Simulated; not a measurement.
# Quasiparticle gap of InSe (layers cut from the bulk crystal), part 2 of 2

Aim: the quasiparticle gap of InSe (layers cut from the bulk crystal), starting from PBE.

PBE, then G0W0 on it, plane waves, PAW. Known limits of the many-body steps: not at the basis limit; coarse mesh for a sheet; no spin-orbit coupling.

So far: Starting point; Relaxing the structure.

### Step 3. Bands along the symmetry lines

Levels along a band path, at the cheap level, show where the edges lie and whether the meshes to come will hold them.

This step: DFT, PBE, plane waves, PAW.

The cell differs from the one that the last finished run ended in (c 55.900 → 50.600 Å).

Input file input.yaml:

```yaml
crystal:
  lattice:
    - [4.0332661517, 0.0, 0.0]
    - [-2.0166330758, 3.4929109476, 0.0]
    - [0.0, 0.0, 50.6]
  atoms:
    - { symbol: Se, position: [0.3333333333, 0.6666666667, 0.3646777383] }
    - { symbol: In, position: [0.6666666667, 0.3333333333, 0.3901887342] }
    - { symbol: In, position: [0.6666666667, 0.3333333333, 0.4454208876] }
    - { symbol: Se, position: [0.3333333333, 0.6666666667, 0.4708554273] }
    - { symbol: Se, position: [0.6666666667, 0.3333333333, 0.5291778991] }
    - { symbol: In, position: [0.0, 0.0, 0.5545785117] }
    - { symbol: In, position: [0.0, 0.0, 0.6098095269] }
    - { symbol: Se, position: [0.6666666667, 0.3333333333, 0.6353222617] }
  periodic: [true, true, false]
kpoints:
  mp_grid: { grid: [6, 6, 1] }
  band_path:
    path:
      - [0, 0, 0]
      - [0.5, 0, 0]
      - [0.3333333333333, 0.3333333333333, 0]
      - [0, 0, 0]
    npoints: 10
hamiltonian:
  xc: pbe
scf:
  occupations: { method: fermi_dirac, width: 0.02 }
  n_extra_bands: 6
output:
  eigenvalues: true
  forces: true
  stress: true
  write_density: true
  write_potential: true
  elf: true
  volumetric_format: npy
```

On the command line:

```sh
dft run input.yaml --threads 3 --pin off --max-ram 92160MiB --backend cuda --events-out ev --progress --plain --runs-dir out --devices 1 --max-vram 13GiB
```

Numbers of over 12 decimals in the logs are rounded to 6 here.

The log of the run:

```text
[...]
GPUs: using 1 of 1 available (devices: 1).
[...]
GPU FFT provider: cuFFT
GPU libraries: cuBLAS 13.8.2, cuFFT 12.4.0, cuSOLVER 12.3.4
Crystal: 8 atoms, lattice volume = 712.845 Å³
Basis set: ecut = 420 eV, 13993 PW (Γ), exchange–correlation on 54×54×720 points (8 copies of the dense FFT grid, shifted against one another)
Bands: 64, of which v1, the nominal top of the filled ones, is band 58 counted from 1 (57 counted from 0)
Symmetry: 6 space group operations
[...]
k-points: 7 of 36 (time reversal used)
[...]
GPU buffer pool allocated for 262440 grid points (all kernels)
[...]
SCF iter   1: F=—  HF=-44271.810454 eV  |F-HF|=—  |Δ(HF+E_count)|=         —  Δρ=1.18e-3  dr2=7.25e-2  ethr=1.77e-3  ⟨swp⟩=10.0  Hψ=2248  notcnv=0
[...]
SCF iter  10: F=-44271.801271 eV  HF=-44271.801271 eV  |F-HF|=6.69e-8  |Δ(HF+E_count)|=   1.56e-8  Δρ=2.57e-6  dr2=8.63e-8  ethr=8.62e-11  ⟨swp⟩=20.3  Hψ=4509  notcnv=0
SCF 1 converged in 10 iterations: F = -44271.801271 eV  dr2 = 8.63e-8
[...]
NSCF: frozen V_eff on 31 k-points
SCF converged after 10 iterations
Free energy (F): -44271.801271 eV
[...]
Internal energy: -44271.801271 eV  (E = F + TS)
E sigma→0 (E₀):  -44271.801271 eV
Fermi energy:    -5.117683 eV
[...]
--- Forces (eV/Å), atoms counted from 1 ---
  atom   1  Se     0.00000000    -0.00000000    -0.07637330
  atom   2  In    -0.00000000     0.00000000    -0.06627218
  atom   3  In    -0.00000000     0.00000000    -0.00400183
  atom   4  Se     0.00000000    -0.00000000    -0.02337283
  atom   5  Se     0.00000000    -0.00000000     0.01975420
  atom   6  In    -0.00000000     0.00000000     0.00766969
  atom   7  In    -0.00000000     0.00000000     0.06609643
  atom   8  Se     0.00000000     0.00000000     0.07649525
  max |Σ_I F_I| component: 4.57e-6 eV/Å
--- 2D stress c σ (N/m, compression-positive) ---
        2.537037      -0.000000       0.000000
       -0.000000       2.537037       0.000000
        0.000000       0.000000       0.000000
  P = ½ c Tr σ = 2.5370 N/m
--- Band table (eV; the first three rows and the last of 7) ---
  k-point 0: bands = [... 54 lower, -6.4078, -6.3560, -6.3560, -5.6916, -4.5949, -3.8822, -3.1677, -3.0948, ... 2 higher]
  k-point 1: bands = [... 54 lower, -6.6898, -6.6010, -6.1434, -5.6779, -3.5630, -3.3198, -2.5210, -2.4395, ... 2 higher]
  k-point 2: bands = [... 54 lower, -7.1650, -7.0431, -6.4198, -6.2627, -3.6529, -3.5204, -3.3305, -3.1618, ... 2 higher]
  k-point 6: bands = [... 54 lower, -7.3822, -7.2604, -7.0697, -6.9051, -3.4912, -3.4041, -2.9004, -2.8606, ... 2 higher]
```

Elapsed: 7.1 s, on 1 × NVIDIA H100 80GB HBM3 (shared by 6 runs) with 3 threads of AMD EPYC 7R13 (Zen 3), shared host; peak memory 1.3 GiB.

The column dr2 measures how far the density is from self-consistency, as an energy; F and HF (Harris–Foulkes) agree once it is small.

Numbers from this step:

```
filled bands                    : 58
gap                             : 1.031 eV
valence top at                  : k = (0.067, 0.067, 0.000)
conduction bottom at            : Γ
least direct gap                : 1.097 eV
cell height                     : 50.60 Å
thickness between outer atoms   : 13.69 Å
ionisation potential (top face) : 5.627 eV
electron affinity (top face)    : 4.597 eV
```

The gap is indirect, with the least direct gap 0.07 eV higher.

The electronic bands at the labelled points (eV, zero at the top of the highest nominally filled band):

```csv
point,band 55,band 56,band 57,band 58,band 59,band 60,band 61,band 62
Γ,-0.78,-0.73,-0.73,-0.07,1.03,1.74,2.46,2.53
M,-1.75,-1.62,-1.31,-1.19,1.70,1.78,2.10,2.24
K,-1.76,-1.63,-1.44,-1.28,2.13,2.22,2.73,2.76
Γ,-0.78,-0.73,-0.73,-0.07,1.03,1.74,2.46,2.53
```

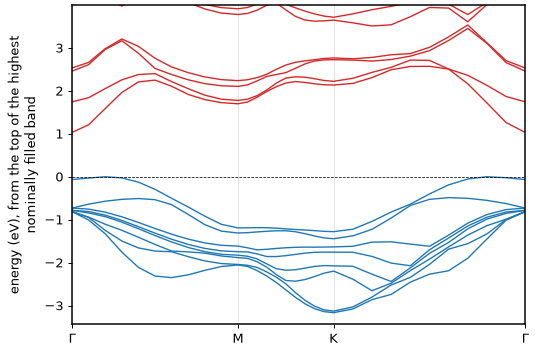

Electronic bands along the path; lines of filled and empty bands in two colours.

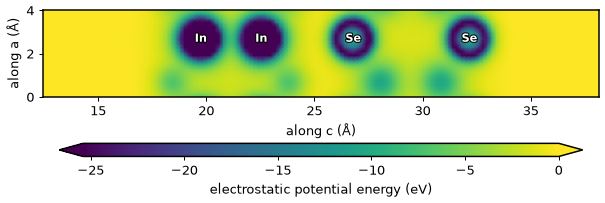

Electrostatic potential energy in the ca plane at fractional y = 0.333, with atoms of In and Se within 0.2 Å of it. With pseudopotentials it is smooth inside the atoms' cores, unlike the true potential. The far vacuum is left out of the map.

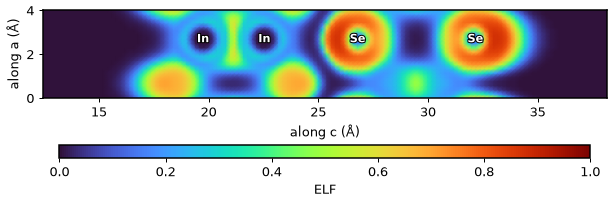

ELF in the ca plane at fractional y = 0.333, with atoms of In and Se within 0.2 Å of it. It is the smooth field of the valence electrons, not physical close to the nuclei. The far vacuum is left out of the map.

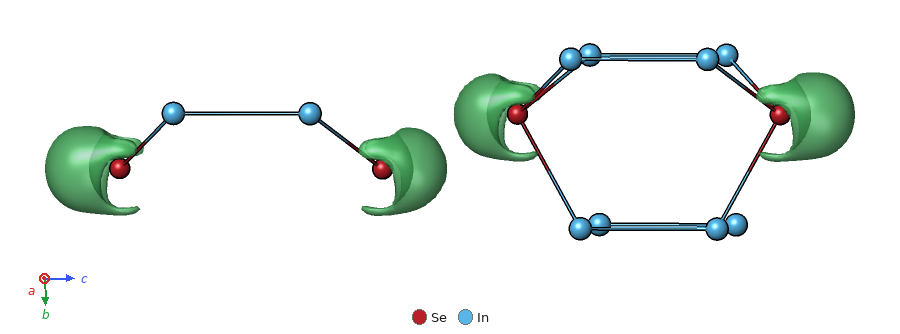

Surface of ELF = 0.8.

### Step 4. One-shot GW

Now the one-shot GW correction: screening in the RPA, then the self-energy of the levels asked for.

This step: G0W0 on PBE, plane waves, PAW.

input.yaml, the sections that differ from step 3:

```yaml
kpoints:
  mp_grid: { grid: [6, 6, 1] }
scf:
  occupations: { method: fixed }
  convergence: { dr2_threshold: 1.0e-10 }
gw:
  n_empty_bands: 947
  ecut_chi: 70.0
  qp_bands: [v2, c2]
  qp_kpoints: band_edges
  screening: { model: contour_deformation }
# crystal, hamiltonian: as in step 3
# output: removed
```

The log of the run:

```text
GPUs: using 1 of 1 available (devices: 1).
[...]
GPU FFT provider: cuFFT
GPU libraries: cuBLAS 13.8.2, cuFFT 12.4.0, cuSOLVER 12.3.4
Crystal: 8 atoms, lattice volume = 712.845 Å³
Basis set: ecut = 420 eV, 13993 PW (Γ)
Bands: 70, of which v1, the nominal top of the filled ones, is band 58 counted from 1 (57 counted from 0)
Symmetry: 6 space group operations
[...]
k-points: 7 of 36 (time reversal used)
[...]
GPU buffer pool allocated for 262440 grid points (all kernels)
[...]
SCF iter   1: F=—  HF=-44271.809390 eV  |F-HF|=—  |Δ(HF+E_count)|=         —  Δρ=1.20e-3  dr2=7.25e-2  ethr=1.77e-3  ⟨swp⟩=6.4  Hψ=1794  notcnv=0  defer=69
[...]
SCF iter  15: F=-44271.801362 eV  HF=-44271.801362 eV  |F-HF|=0.00e0  |Δ(HF+E_count)|=  1.09e-10  Δρ=4.36e-8  dr2=3.06e-11  ethr=1.00e-12  ⟨swp⟩=20.3  Hψ=3196  notcnv=0
SCF 1 converged in 15 iterations: F = -44271.801362 eV  dr2 = 3.06e-11
[...]
the band table was solved once the SCF had ended and its energy, with any forces and stress, was formed, with the checks that follow a solve (2361 applications of the Hamiltonian). They found nothing against the state; the energy, forces and stress were not computed again (output.eigenvalues in the input reference)
[...]
G₀W₀ screening: q 1/7
[... further progress lines ...]
SCF converged after 15 iterations
Free energy (F): -44271.801362 eV
[...]
Internal energy: -44271.801362 eV  (E = F + TS)
E sigma→0 (E₀):  -44271.801362 eV
Fermi energy:    -5.677785 eV
[...]
--- Band table (eV; the first three rows and the last of 7) ---
  k-point 0: bands = [... 54 lower, -6.4078, -6.3559, -6.3559, -5.6915, -4.5948, -3.8821, -3.1677, -3.0947, ... 8 higher]
  k-point 1: bands = [... 54 lower, -6.6897, -6.6009, -6.1433, -5.6778, -3.5629, -3.3197, -2.5209, -2.4393, ... 8 higher]
  k-point 2: bands = [... 54 lower, -7.1649, -7.0430, -6.4197, -6.2625, -3.6528, -3.5203, -3.3304, -3.1617, ... 8 higher]
  k-point 6: bands = [... 54 lower, -7.3822, -7.2602, -7.0696, -6.9049, -3.4910, -3.4041, -2.9002, -2.8605, ... 8 higher]
  ° read free of the cell's end (the report's vacuum.weakly_bound_levels)
--- G₀W₀: contour deformation, 7 samples at zero and on the imaginary axis and 2 off it, 36 q-points, 947 empty bands' worth ---
  eigenvalues of the whole cell's RPA ε∞ on this k-mesh (on a slab, of 1 + 4πα/V) = 1.2839, 3.3744, 3.3744; static W/v taken at q = 0 is 0.433254
  gw.qp_kpoints: band_edges: 6 of 7 stored k-points solved, in 1 pass; an edge of the gap read off the rows below is read off those points alone
    valence top: of the k-points left out ik 5 came nearest to being solved in a further pass, in band 58 (counted from 1, as in the quasiparticle table): it holds the edge there only if its correction is more favourable than any solved in that band by at least 0.922 eV; those differ by 0.177 eV
    conduction bottom: of the k-points left out ik 5 came nearest to being solved in a further pass, in band 59 (counted from 1, as in the quasiparticle table): it holds the edge there only if its correction is more favourable than any solved in that band by at least 1.122 eV; those differ by 0.357 eV
    ik  band        ε_KS         Σx   Σc(E_QP)       V_xc       Z   E_QP_lin       E_QP  E_QP is
     0    57     -6.3559   -17.9434     1.7714   -15.6742  0.7417    -6.8600    -6.8536  root
     0    58     -5.6915   -15.2975     1.0266   -13.8347  0.7490    -6.1318    -6.1277  root
     0    59     -4.5948   -10.3834    -2.7532   -13.4877  0.7741    -4.2418    -4.2437  root
     0    60     -3.8821   -10.6341    -2.9010   -14.0004  0.7602    -3.4234    -3.4169  root
     1    57     -6.1433   -15.5834     1.4302   -13.5852  0.7409    -6.7310    -6.7112  root
     1    58     -5.6778   -16.0733     1.2469   -14.3284  0.7483    -6.1814    -6.1758  root
     1    59     -3.5629   -10.8789    -3.1123   -14.4986  0.7629    -3.0504    -3.0556  root
     1    60     -3.3197   -10.8064    -3.2356   -14.5866  0.7570    -2.7669    -2.7751  root
     2    57     -6.4197   -15.5713     1.4349   -13.5494  0.7413    -7.0175    -7.0067  root
     2    58     -6.2625   -15.6000     1.3471   -13.6848  0.7452    -6.8394    -6.8306  root
     2    59     -3.6528    -7.6528    -3.2907   -11.2463  0.7774    -3.3481    -3.3500  root
     2    60     -3.5203    -9.3522    -3.3035   -13.1068  0.7669    -3.0647    -3.0691  root
     3    57     -6.9362   -15.1159     1.5318   -12.9583  0.7375    -7.5751    -7.5620  root
     3    58     -6.8173   -15.0337     1.4454   -12.9752  0.7416    -7.4424    -7.4304  root
     3    59     -3.9274    -8.7597    -3.2011   -12.3200  0.7756    -3.5658    -3.5682  root
     3    60     -3.8491    -8.6293    -3.1543   -12.1248  0.7728    -3.5056    -3.5079  root
     4    57     -6.1530   -15.7522     1.3876   -13.7960  0.7439    -6.7319    -6.7215  root
     4    58     -6.0266   -16.0821     1.3826   -14.1558  0.7454    -6.5779    -6.5703  root
     4    59     -3.0546   -10.8500    -3.4361   -14.8695  0.7558    -2.4630    -2.4712  root
     4    60     -2.9165   -10.9436    -3.4958   -15.0388  0.7524    -2.3063    -2.3171  root
     6    57     -7.0696   -14.8472     1.4051   -12.7910  0.7453    -7.7340    -7.7207  root
     6    58     -6.9049   -15.4781     1.5238   -13.3415  0.7432    -7.5294    -7.5177  root
     6    59     -3.4910    -7.1473    -3.1792   -10.5523  0.7737    -3.2641    -3.2651  root
     6    60     -3.4041    -7.0168    -3.1717   -10.4014  0.7729    -3.1902    -3.1912  root
```

The job ended after 86 s (1 × NVIDIA H100 80GB HBM3 (shared by 6 runs) with 3 threads; peak memory 4.2 GiB; 2 min of CPU time).

This step gave:

```
bands summed                                 : 1005
plane waves in the screening matrix          : 951
q-points in the mesh                         : 36
G0W0 gap on the mesh                         : 1.884 eV
k of the valence top                         : 0, 0, 0
k of the conduction bottom                   : 0, 0, 0
starting gap on the mesh                     : 1.083 eV
Z at the valence top                         : 0.7490
Z at the conduction bottom                   : 0.7741
least direct G0W0 gap on the computed points : 1.884 eV
```

The gap on the mesh goes from 1.08 eV to 1.88 eV, a correction of +0.80 eV. Between the two edge states, bare exchange in place of the xc potential would open the gap by 4.57 eV, and correlation takes back 3.78 eV. The start differs from the 1.03 eV found before because this mesh misses an edge.

Limits: finite bands, cutoff and mesh; coarse mesh for a sheet; no spin-orbit coupling. v1 is the top filled band, c1 the lowest empty one. Levels before and after the correction, in eV, zero at the valence-band top of each column:

```csv
,conduction bottom,valence top
Kohn-Sham,1.08,0.00
G0W0,1.88,0.00
```

```csv
,level,occupation,energy (eV)
Kohn-Sham,Γ v2,2,-0.678
Kohn-Sham,Γ v1,2,-0.014
Kohn-Sham,Γ c1,0,1.083
Kohn-Sham,Γ c2,0,1.796
G0W0,Γ v2,2,-0.726
G0W0,Γ v1,2,0.000
G0W0,Γ c1,0,1.884
G0W0,Γ c2,0,2.711
```

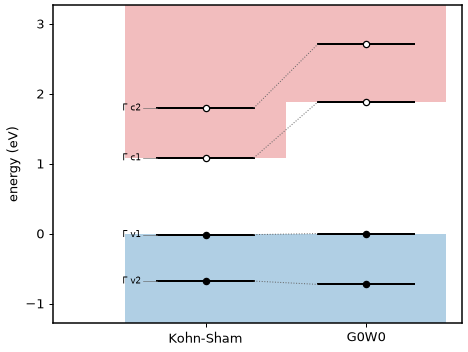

Levels before and after the correction. Shaded: valence and conduction bands. Filled marks are occupied levels, open marks empty ones.

The parts of the quasiparticle energy at the two band edges (eV; QP = start + Σx + Σc − Vxc):

```csv
run,edge,start,Σx,Σc,Vxc,Z,QP
G0W0,valence top,-5.69,-15.30,1.03,-13.83,0.75,-6.13
G0W0,conduction bottom,-4.59,-10.38,-2.75,-13.49,0.77,-4.24
```

The mesh misses an edge: the PBE gap is 1.08 eV on it and 1.03 eV over path and its own mesh together. Taking the shift of +0.80 eV as rigid gives 1.83 eV for the zone.

### Step 5. Spin-orbit coupling

The many-body steps leave out spin-orbit coupling, so its effect is taken from a two-component run, with twice the bands.

This step: DFT, PBE with spin-orbit coupling, plane waves, PAW.

input.yaml, the sections that differ from step 4:

```yaml
kpoints:
  mp_grid: { grid: [6, 6, 1] }
  band_path:
    path:
      - [0.0, 0.0, 0.0]
      - [0.5, 0.0, 0.0]
      - [0.3333333333, 0.3333333333, 0.0]
      - [0.0666666667, 0.0666666667, 0.0]
    npoints: 1
scf:
  occupations: { method: fermi_dirac, width: 0.02 }
  n_extra_bands: 12
magnetization:
  noncollinear: true
  spin_orbit: true
output:
  eigenvalues: true
  forces: true
  stress: true
# crystal, hamiltonian: as in step 4
# gw: removed
```

The log of the run:

```text
[...]
GPUs: using 1 of 1 available (devices: 1).
[...]
non-collinear run that drives no moment, with spin-orbit: no starting moment large enough to seed its density (crystal.atoms[].spin), no starting occupations that ask for one, no magnetisation constraint and no magnetic field, so the semilocal B_xc is pinned to zero
[...]
GPU FFT provider: cuFFT
GPU libraries: cuBLAS 13.8.2, cuFFT 12.4.0, cuSOLVER 12.3.4
Crystal: 8 atoms, lattice volume = 712.845 Å³
Basis set: ecut = 420 eV, 13993 PW (Γ), exchange–correlation on 54×54×720 points (8 copies of the dense FFT grid, shifted against one another)
Bands: 128, of which v1, the nominal top of the filled ones, is band 116 counted from 1 (115 counted from 0)
Symmetry: 6 space group operations + 6 with time reversal
[...]
k-points: 7 of 36 (time reversal used)
Projection manifold: j_resolved (fully-relativistic pseudo-atomic orbitals)
[...]
GPU buffer pool allocated for 262440 grid points (all kernels)
[...]
SCF iter   1: F=—  HF=-44281.069643 eV  |F-HF|=—  |Δ(HF+E_count)|=         —  Δρ=1.71e-2  dr2=4.00e0  dr2_m=0.00e0 (ungated)  ethr=3.10e-3  |M|=0.00e0 ∫|m|=0.00e0 μB  |m|>n=0.0e0 m-floor=0.0e0 τ_xc=0.0e0  β_m=0.30  ⟨swp⟩=10.7  Hψ=5697  notcnv=0
[...]
spin=Noncollinear: Resta preconditioning applied to the charge; magnetization (m_x, m_y, m_z) channels mix plain (no charge-response kernel on spin).
[...]
site 3: m = (+0.0000, +0.0000, +0.0000) μB, |m| = 0.0000 μB  (R = 1.10 Å)
  site 4: m = (+0.0000, +0.0000, +0.0000) μB, |m| = 0.0000 μB  (R = 1.10 Å)
  site 5: m = (+0.0000, +0.0000, +0.0000) μB, |m| = 0.0000 μB  (R = 1.10 Å)
  site 6: m = (+0.0000, +0.0000, +0.0000) μB, |m| = 0.0000 μB  (R = 1.10 Å)
  site 7: m = (+0.0000, +0.0000, +0.0000) μB, |m| = 0.0000 μB  (R = 1.10 Å)
Free energy (F): -44280.148875 eV
[...]
Internal energy: -44280.148875 eV  (E = F + TS)
E sigma→0 (E₀):  -44280.148875 eV
Fermi energy:    -5.101458 eV
[...]
--- Forces (eV/Å), atoms counted from 1 ---
  atom   1  Se     0.00000000    -0.00000000    -0.07298912
  atom   2  In    -0.00000000     0.00000000    -0.06060924
  atom   3  In    -0.00000000     0.00000000    -0.00934529
  atom   4  Se     0.00000000    -0.00000000    -0.02701376
  atom   5  Se     0.00000000    -0.00000000     0.02342673
  atom   6  In    -0.00000000     0.00000000     0.01295822
  atom   7  In    -0.00000000    -0.00000000     0.06051372
  atom   8  Se     0.00000000     0.00000000     0.07303553
  max |Σ_I F_I| component: 2.32e-5 eV/Å
--- 2D stress c σ (N/m, compression-positive) ---
        2.490509      -0.000000       0.000000
       -0.000000       2.490509       0.000000
        0.000000       0.000000       0.000000
  P = ½ c Tr σ = 2.4905 N/m
--- Band table (eV; the first three rows and the last of 7) ---
  k-point 0: bands = [... 112 lower, -6.2098, -6.2098, -5.6487, -5.6487, -4.5855, -4.5855, -3.8749, -3.8749, ... 8 higher]
  k-point 1: bands = [... 112 lower, -6.1151, -6.1133, -5.6609, -5.6555, -3.5544, -3.5540, -3.3156, -3.3110, ... 8 higher]
  k-point 2: bands = [... 112 lower, -6.4046, -6.3979, -6.2483, -6.2427, -3.6597, -3.6446, -3.5199, -3.5074, ... 8 higher]
  k-point 6: bands = [... 112 lower, -7.1150, -7.0185, -6.9340, -6.8708, -3.5035, -3.4669, -3.4066, -3.3884, ... 8 higher]
[key lines of the parts left out:]
SCF converged after 13 iterations
Magnetization: |M| = 0.0000 μB,  M = (+0.0000, +0.0000, +0.0000) μB
```

Elapsed: 8.9 s, on 1 × NVIDIA H100 80GB HBM3 (shared by 6 runs) with 3 threads; peak memory 1.4 GiB.

This step gave:

```
gap                             : 1.014 eV
valence top at                  : k = (0.067, 0.067, 0.000)
conduction bottom at            : Γ
least direct gap                : 1.063 eV
cell height                     : 50.60 Å
thickness between outer atoms   : 13.69 Å
ionisation potential (top face) : 5.601 eV
electron affinity (top face)    : 4.587 eV
```

The gap stands −0.02 eV against PBE.

With spin-orbit coupling the PBE gap goes from 1.031 eV to 1.014 eV, a change of −0.017 eV, read at the same corners and edge points and on the mesh. Added to the G0W0 gap, 1.832 eV (1.884 eV on the mesh, less 0.052 eV for edges off it), it gives 1.815 eV.

### Step 6. Results

| Item | Value |
| --- | --- |
| PBE gap | 1.03 eV, indirect |
| G0W0 gap on the mesh | 1.88 eV, from k = Γ to k = Γ |
| G0W0 gap over the zone (rigid shift) | 1.83 eV |
| with the spin-orbit change | 1.81 eV |
| GW settings | 6×6×1 mesh, 947 empty bands, screening to 70 eV |
| known limits | not at the basis limit; coarse mesh for a sheet |

G0W0 changes the gap by +0.80 eV, from 1.08 eV to 1.88 eV on the mesh. The two states that bound the G0W0 gap shift by −0.44 and +0.35 eV on the run's own scale; in a sheet such absolute shifts are far from their band limit. Z is 0.75 and 0.77 at the edges, as usual for well-defined quasiparticles. The GW step took 86 s, about 12 times the 7.1 s of the PBE step. The run is at finite bands, cutoff and mesh; with a second rung (437 bands and 38 eV gave 1.87 eV, 1005 bands and 70 eV 1.88 eV), a line in one over the bands estimates the limit at 1.89 eV on this mesh. The mesh in the plane is coarse for a sheet; gap and any exciton binding can still move on denser ones.

[Paths, hosts, dates, memory and timing lines, banners, echoed tables and standing remarks are left out of the program output.]

[Logs are printed without paths, hosts, clocks, repeated set-up lines and the standing remarks that a program may print on its own settings, such as how far it seeks lower states.]

[Runs of the session that timed out or met a known fault of the program may be left out.]

[Cells called generated may have been cut or substituted from an entry of the Crystallography Open Database or the Materials Project.]

[Hosts, paths, dates, database ids (printed as entryN), source tags and the programs' standing remarks are cut or masked in the printed files.]
